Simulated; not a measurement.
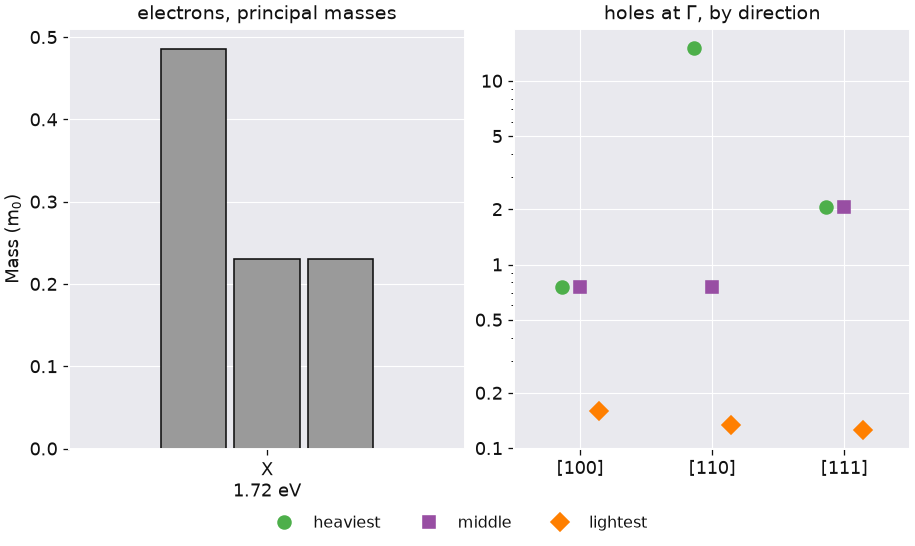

Effective masses at the band extrema of rocksalt MgSe, space group Fm-3m (No. 225), 2 atoms in the primitive cell, in a cell relaxed beforehand (cubic a = 5.392 Å), in units of the free-electron mass, from finite differences of the levels. Left, the three principal masses of each conduction valley, with its energy above the valence top; right, the masses of the bands that meet at the valence top.

Method: LDA, all-electron LAPW, no spin polarisation, no spin-orbit coupling, 8×8×8 k mesh, fixed occupations.

Question: What are the masses of the lowest valley?

Answer: It lies at X, 1.72 eV above the valence top, with one mass of 0.486 and two of 0.231. Its 3 equivalent valleys give a density-of-states mass N^(2/3) (m1 m2 m3)^(1/3) = 0.615, and averaged over them a conductivity mass 3/(1/m1 + 1/m2 + 1/m3) = 0.279.

Question: How do the hole masses depend on direction?

Answer: Along [100] 0.754, 0.754 and 0.16; along [110] 15.1, 0.754 and 0.133; along [111] 2.06, 2.06 and 0.126.

Spin-orbit coupling is left out, which matters for Se. LDA, GGA and most meta-GGA functionals understate gaps. Without spin-orbit coupling the bands that meet at the top aren't the heavy and light holes of experiment. An understated gap makes light masses too light.

The run behind this (2 atoms in its input) took 6 s on one thread of Arm Neoverse V1, with a peak memory of 0.24 GiB. Command: `dft run input.yaml --threads 1 --pin off --max-ram 3072MiB --backend cpu --events-out ev --progress --plain --runs-dir out`. The host was shared, so the time is rough. The program was a development build.
